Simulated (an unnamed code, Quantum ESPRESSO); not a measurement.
# AlN (Fm-3m): converging a phonon run, part 5 of 5

Wanted: convergence of the phonon frequencies of AlN (Fm-3m).

Quantum ESPRESSO 7.5; DFT LDA, scalar-relativistic, plane waves, PseudoDojo norm-conserving pseudopotentials.

So far. Step 26 (Zone-centre response, tr2_ph 1e-20): The highest optical mode without the LO-TO term lies at 483.6 cm⁻¹, +0.0 from the run before; 23 response iterations. Step 27 (The series together: tr2_ph): The loosest runs are far off; in its optical modes the run next to the reference lies 0.00 cm⁻¹ from it.

### Step 28. The same in the unnamed code

A second program on the same cell, potentials, cutoff and meshes tests the implementation of the phonon response, not its convergence. Its field response is summed in its own way. Its k mesh is centred on Γ.

This step: DFT LDA, scalar-relativistic, plane waves, PseudoDojo norm-conserving pseudopotentials (unnamed code).

The input, input.yaml:

```yaml
crystal:
  lattice:
    - [-2.0017560343, 0.0, 2.0017560343]
    - [0.0, 2.0017560343, 2.0017560343]
    - [-2.0017560343, 2.0017560343, 0.0]
  atoms:
    - { symbol: Al, position: [0.5, 0.5, 0.5] }
    - { symbol: "N", position: [0.0, 0.0, 0.0] }
kpoints:
  mp_grid: { grid: [8, 8, 8] }
hamiltonian:
  xc: lda
  pseudopotentials: { kind: nc, accuracy: standard }
scf:
  occupations: { method: fixed }
output:
  eigenvalues: true
basis:
  ecutwfc: 1142.878
phonons:
  method: dfpt
  dielectric: true
  rigid_motions: translations
  raman: true
```

On the command line:

```console
dft run input.yaml --threads 2 --pin off --max-ram 4096MiB --backend cpu --events-out ev --progress --plain --runs-dir out
```

The program printed:

```text
Warning: basis.ecutwfc = 1142.878 eV is below the records' recommended 1142.878222 eV, and the density's cutoff is lower with it unless basis.ecutrho_ratio is high enough to keep the records' density cutoff: compare with a run at a higher cutoff
Engine: dft, aarch64-unknown-linux-gnu
Pseudopotentials: kind: nc
Pseudopotential: Al, nc, valence charge 3, recommended cutoff 598.650497 eV (normal), Al.nc.paw (PseudoDojo's, or run here from an input of PseudoDojo's; its table is named by hamiltonian.pseudopotentials.accuracy)
Pseudopotential: N, nc, valence charge 5, recommended cutoff 1142.878222 eV (normal), N.nc.paw (PseudoDojo's, or run here from an input of PseudoDojo's; its table is named by hamiltonian.pseudopotentials.accuracy)
Functional definition: SPW92
  exchange = slater_x
  correlation = pw_c
Crystal: 2 atoms, lattice volume = 16.042 Å³
Basis set: ecut = 1142.878 eV, 1411 PW (Γ), exchange–correlation on 64×64×64 points (8 copies of the dense FFT grid, shifted against one another)
Bands: 8, of which v1, the nominal top of the filled ones, is band 4 counted from 1 (3 counted from 0)
Symmetry: 48 space group operations
k-points: 59 of 512 (irreducible under 8 space group operations, time reversal used)
Non-local potential: Al, projectors of the file, l = 0: 2, l = 1: 2, l = 2: 2
Non-local potential: N, projectors of the file, l = 0: 2, l = 1: 2
Initial density: superposition of atomic densities (chi_scale 0.1, normalization cell, long waves kept (reshape's long-wave potential 0.00 eV rms))
Initial wavefunctions: pseudopotential atomic-orbital guess
Functional: x = slater, c = lda
SCF iter   1: F=—  HF=-350.451111 eV  |F-HF|=—  |Δ(HF+E_count)|=         —  Δρ=1.44e-1  dr2=3.55e0  ethr=3.10e-3  ⟨swp⟩=5.4  Hψ=3275  notcnv=0  defer=99
preconditioner: auto → none  [insulator: Δε(μ)=6.843 eV  Ē_g=17.965 eV  n_scr=0 (ndim 8)  ℏωp=26.2 eV  f_vac=0.000  ε∞_Penn≈3.1]
SCF iter   2: F=—  HF=-349.397677 eV  |F-HF|=—  |Δ(HF+E_count)|=    1.05e0  Δρ=6.16e-2  dr2=3.14e-1  ethr=3.10e-3  ⟨swp⟩=3.0  Hψ=1505  notcnv=0  defer=110
SCF iter   3: F=—  HF=-349.307504 eV  |F-HF|=—  |Δ(HF+E_count)|=   9.02e-2  Δρ=1.91e-2  dr2=2.67e-2  ethr=3.10e-3  ⟨swp⟩=2.4  Hψ=862  notcnv=0  defer=100
SCF iter   4: F=—  HF=-349.300546 eV  |F-HF|=—  |Δ(HF+E_count)|=   6.96e-3  Δρ=6.72e-4  dr2=1.88e-5  ethr=3.34e-4  ⟨swp⟩=2.0  Hψ=594  notcnv=0  defer=112
SCF iter   5: F=—  HF=-349.300564 eV  |F-HF|=—  |Δ(HF+E_count)|=   1.82e-5  Δρ=1.34e-4  dr2=1.17e-6  ethr=2.35e-7  ⟨swp⟩=2.0  Hψ=714  notcnv=0  defer=112
SCF iter   6: F=—  HF=-349.300564 eV  |F-HF|=—  |Δ(HF+E_count)|=   5.53e-7  Δρ=6.51e-6  dr2=6.67e-9  ethr=1.46e-8  ⟨swp⟩=2.3  Hψ=680  notcnv=0  defer=23
SCF iter   7: F=-349.300564 eV  HF=-349.300564 eV  |F-HF|=1.94e-11  |Δ(HF+E_count)|=   1.69e-9  Δρ=4.65e-7  dr2=2.83e-11  ethr=1.25e-12  ⟨swp⟩=7.7  Hψ=3596  notcnv=0
SCF 1 converged in 7 iterations: F = -349.300564 eV  dr2 = 2.83e-11
DFPT response loops at Γ: preconditioner auto → none (the input reference at scf.mixing.eps_inf says where Resta's filter doesn't serve); β = 0.50; Broyden in place of MSR1
── the response to a field inside a basis, on 14×14×14 k-points: an SCF that follows is theirs, and a resumed run solves both again ──
Bands: 5, of which v1, the nominal top of the filled ones, is band 4 counted from 1 (3 counted from 0)
k-points: 280 of 2744 (irreducible under 12 space group operations)
Initial density: handed on by an earlier stage of this run
Initial wavefunctions: pseudopotential atomic-orbital guess (no wavefunctions were taken with the density)
Eigensolver: Dense (280 Hₖ)
SCF iter   1: F=—  HF=-349.300118 eV  |F-HF|=—  |Δ(HF+E_count)|=         —  Δρ=8.28e-5  dr2=4.94e-7  ethr=1.00e-1
preconditioner: auto → none  [insulator: Δε(μ)=4.868 eV  Ē_g=13.861 eV  n_scr=0 (ndim 8)  ℏωp=26.2 eV  f_vac=0.001  ε∞_Penn≈4.6]
SCF iter   2: F=—  HF=-349.300118 eV  |F-HF|=—  |Δ(HF+E_count)|=   3.52e-8  Δρ=3.79e-5  dr2=6.08e-8  ethr=6.18e-9
SCF iter   3: F=—  HF=-349.300118 eV  |F-HF|=—  |Δ(HF+E_count)|=   2.44e-8  Δρ=2.03e-5  dr2=1.02e-8  ethr=7.60e-10
SCF iter   4: F=—  HF=-349.300118 eV  |F-HF|=—  |Δ(HF+E_count)|=   1.96e-8  Δρ=2.13e-6  dr2=1.19e-10  ethr=1.27e-10
SCF iter   5: F=-349.300118 eV  HF=-349.300118 eV  |F-HF|=3.41e-13  |Δ(HF+E_count)|=  2.19e-10  Δρ=1.07e-7  dr2=3.62e-13  ethr=1.49e-12
SCF 1 converged in 5 iterations: F = -349.300118 eV  dr2 = 3.62e-13
DFPT response loops at Γ: mixed as the last ones told, above
DFPT response loops at Γ: mixed as the last ones told, above
SCF converged after 7 iterations
Free energy (F): -349.300564 eV
Harris-Foulkes:  -349.300564 eV  (|F-HF|=1.94e-11)
Internal energy: -349.300564 eV  (E = F + TS)
E sigma→0 (E₀):  -349.300564 eV
Fermi energy:    11.324318 eV
--- Per-component energies (eV) ---
  E_band       = 39.161168
  E_kinetic    = 228.942767
  E_local      = -160.086569  (includes V_loc(G=0)·N_el)
  E_nonlocal   = -21.194352
  E_hartree    = 59.910876
  E_xc         = -117.740273
  E_vxc        = -128.322359  (∫ρ·V_xc dr)
  E_ewald      = -339.133013
  E_smearing   = -0.000000  (= −TS)
  E_closure    = 0.000000  (closes the sum)
  Σ components = -349.300564   (vs F -349.300564, Δ=0.00e0)
--- Band table (eV; the first three rows and the last of 59) ---
  k-point 0: bands = ["-6.3385", "11.3243", "11.3243", "11.3243", "17.5322", "23.5235", "23.5235", "23.5235"]
  k-point 1: bands = ["-6.0069", "9.8408", "11.1292", "11.1292", "18.3231", "22.3745", "23.9600", "23.9600"]
  k-point 2: bands = ["-5.0587", "6.9474", "10.7062", "10.7062", "18.5001", "22.6293", "23.7400", "23.7400"]
  k-point 58: bands = ["-1.8155", "3.7187", "8.4395", "8.4395", "16.0927", "16.5376", "25.5582", "28.7393"]
--- Phonons (Γ-DFPT): 2 representative perturbations + reference, on 59 of 512 k-points (Σ response iterations 5) ---
  k mesh reduced under 8 symmetry operations, with k and −k counted as one. Each operation leaves every solved perturbation unchanged. A smaller set is not considered because the run solves the response to a homogeneous field
  ASR residual: 9.013e-5 → 0.000e0 eV/Å²; symmetrization residual: 3.754e-7 eV/Å²
  ASR residual per site (eV/Å²): 3.06e-5 9.01e-5
  Γ frequencies (cm⁻¹): 0.00 0.00 0.00 483.60 483.60 483.60
  ε∞ (high-frequency dielectric tensor):
        4.954341     0.000000    -0.000000
        0.000000     4.954341     0.000000
       -0.000000     0.000000     4.954341
  ε⁰ (static dielectric tensor: ions relaxed, cell fixed):
       17.138015     0.000000     0.000000
        0.000000    17.138015    -0.000000
        0.000000    -0.000000    17.138015
  ε⁰ − ε∞ (ionic part):
       12.183673     0.000000     0.000000
        0.000000    12.183673    -0.000000
        0.000000    -0.000000    12.183673
  softest optical mode at Γ: 483.60 cm⁻¹; the repairs (sum rule, projections) moved no ω² at Γ by more than (1.34 cm⁻¹)²
  Born effective charges Z* (e; rows j = field, columns β = displacement):
    site 0:
         2.92666    0.00000    0.00000
         0.00000    2.92666   -0.00000
         0.00000    0.00000    2.92666
    site 1:
        -2.92666   -0.00000   -0.00000
        -0.00000   -2.92666    0.00000
        -0.00000   -0.00000   -2.92666
  Z* charge neutrality: 1.246e-4 e pre-enforcement
  solved inside a basis spanned on kpoints, on 14×14×14 k-points: ε∞ is read to err by 1.2e-2, Z* by 9.2e-3 e (field_mesh: kpoints solves on kpoints); Z* is corrected for what the basis lacks
  Raman tensors (in the event stream and the table raman_tensors.tsv): an entry may err by 1.2e-4 Å², one of the second-order susceptibility by 7.4e-20 pm/V (basis, points and sum rule); their sum over the sites missed zero by 5.356e-21 Å² ahead of its enforcement
  optical modes at Γ without the LO–TO term, one row a degenerate level:
      ω (cm⁻¹)  modes    IR ((D/Å)²/amu)  static Raman (Å⁴/amu)  depolarisation
        483.60      3            64.2953                 0.0000               —
  optical modes at Γ + LO–TO along q̂ = [1.0000, 0.0000, 0.0000]:
      ω (cm⁻¹)  modes    IR ((D/Å)²/amu)  static Raman (Å⁴/amu)  depolarisation
        483.60      2            42.8636                 0.0000               —
        899.45      1            21.4318                 0.0000               —
  optical modes at Γ + LO–TO along q̂ = [0.0000, 1.0000, 0.0000]:
      ω (cm⁻¹)  modes    IR ((D/Å)²/amu)  static Raman (Å⁴/amu)  depolarisation
        483.60      2            42.8636                 0.0000               —
        899.45      1            21.4318                 0.0000               —
  optical modes at Γ + LO–TO along q̂ = [0.0000, 0.0000, 1.0000]:
      ω (cm⁻¹)  modes    IR ((D/Å)²/amu)  static Raman (Å⁴/amu)  depolarisation
        483.60      2            42.8636                 0.0000               —
        899.45      1            21.4318                 0.0000               —
```

Wall time 3.2 min (2 threads of Arm Neoverse N1, shared host); peak memory 0.89 GiB; 6.1 min of CPU time.

This step gave:

```yaml
sum_rule_residual_before_enforcement: 9.01e-5 eV/Å²
miss_of_the_charge_sum_rule: 1.25e-4 e
estimated_error_of_the_dielectric_tensor: 0.01226
estimated_error_of_the_born_charges: 0.009247 e
mean_high_frequency_dielectric_constant: 4.954
largest_born_charge_in_size_third_of_the_trace: 2.927 e
mean_static_dielectric_constant: 17.14
highest_mode_moved_by_the_lo_to_term: 899.5 cm⁻¹
```

Transverse modes. Lines of the infrared spectrum (strongest = 100):

```csv
position (cm⁻¹),label,"IR intensity ((D/Å)²/amu), degenerate modes summed, relative"
484,T1u,100
```

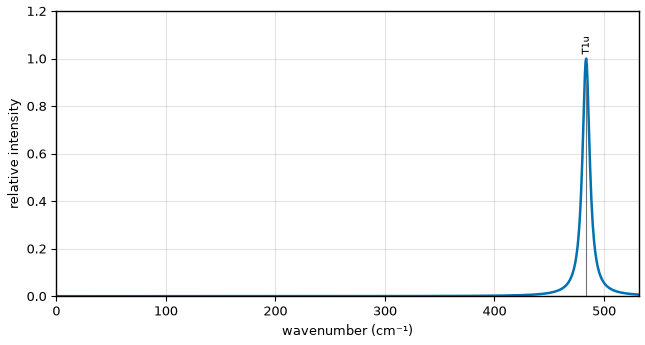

The infrared spectrum, broadened with Lorentzians of width 8 cm⁻¹; bars mark the lines.

### Step 29. Side by side: QE PseudoDojo and the unnamed code, PseudoDojo

Worked out from the results:

- root-mean-square difference: 0 cm⁻¹
- largest difference: 0 cm⁻¹

Frequencies side by side, by row:

```csv
q (reciprocal lattice),mode,QE PseudoDojo (cm⁻¹),"unnamed code, PseudoDojo (cm⁻¹)"
0 0 0,1,0,0
0 0 0,2,0,0
0 0 0,3,0,0
0 0 0,4,483.6,483.6
0 0 0,5,483.6,483.6
0 0 0,6,483.6,483.6
```

The two runs side by side. Further quantities:

```csv
quantity,QE PseudoDojo,"unnamed code, PseudoDojo"
mean ε∞,4.986,4.954
"largest Born charge in size (e; the first before, the second after the charge sum rule)",2.936,2.927
```

At the zone centre the largest difference (acoustic modes at Γ apart) is 0.002 % of the highest mode.

### Step 30. Outcome

```
space group after relaxation                                           : Fm-3m
volume per atom                                                        : 8.02 Å³
gap on the k-mesh                                                      : 4.77 eV
highest optical zone-centre mode (no LO-TO term)                       : 483.6 cm⁻¹
highest mode moved by the LO-TO term                                   : 898.4 cm⁻¹
mean high-frequency dielectric constant                                : 4.99
largest Born charge in size (third of the trace)                       : 2.94 e
mean static dielectric constant                                        : 17.2
imaginary optical modes at the zone centre (no q mesh in this session) : none
shift between the two tightest values of ecutwfc                       : 0.060 cm⁻¹
shift between the two tightest values of tr2_ph                        : 0 cm⁻¹
largest difference from the unnamed code, PseudoDojo                             : 0 cm⁻¹
```

What this shows: The step to the tightest tr2_ph moves no mode (acoustic ones at Γ apart) by more than 0.05 cm⁻¹, and from tr2_ph 1e-12 on these modes hold within 1 cm⁻¹ of the tightest run. Over the series in tr2_ph the highest listed mode runs from 478.8 to 819.0 cm⁻¹. The step to the tightest ecutwfc moves no mode (acoustic ones at Γ apart) by more than 0.10 cm⁻¹, and from ecutwfc 67 Ry on these modes hold within 1 cm⁻¹ of the tightest run. Over the series in ecutwfc the highest listed mode runs from 481.8 to 530.9 cm⁻¹. At the LDA level the optical modes of AlN (Fm-3m) at the zone centre (no LO-TO term) lie at 484 cm⁻¹. Along the directions run, the highest mode that the macroscopic field moves lies at 898 cm⁻¹. Lattice motion raises the mean dielectric constant from 4.986 to 17.21. The Born charge of Al is 2.926 e against a formal charge of +3, close to the ionic value. The Lyddane-Sachs-Teller relation holds: (ωLO/ωTO)² is 3.45 and ε₀/ε∞ is 3.45. QE PseudoDojo and the unnamed code, PseudoDojo agree to 0.01 cm⁻¹ (0.002 % of the highest mode compared) on all solved modes but the acoustic ones at Γ, without the LO-TO term. The highest LO mode, which hangs on the field response, is 898 against 899 cm⁻¹. These are harmonic frequencies at zero temperature: anharmonic shifts and linewidths and thermal expansion are left out. The structure comes from a database and need not be the phase that is stable at ambient conditions.

[Host names and launcher messages were left out of these logs when they were recorded.]

[Logs are printed without paths, hosts, clocks, repeated set-up lines and the standing remarks that a program may print on its own settings, such as how far it seeks lower states.]

[Hosts, paths, dates, database ids (printed as entryN), source tags and the programs' standing remarks are cut or masked in the printed files.]
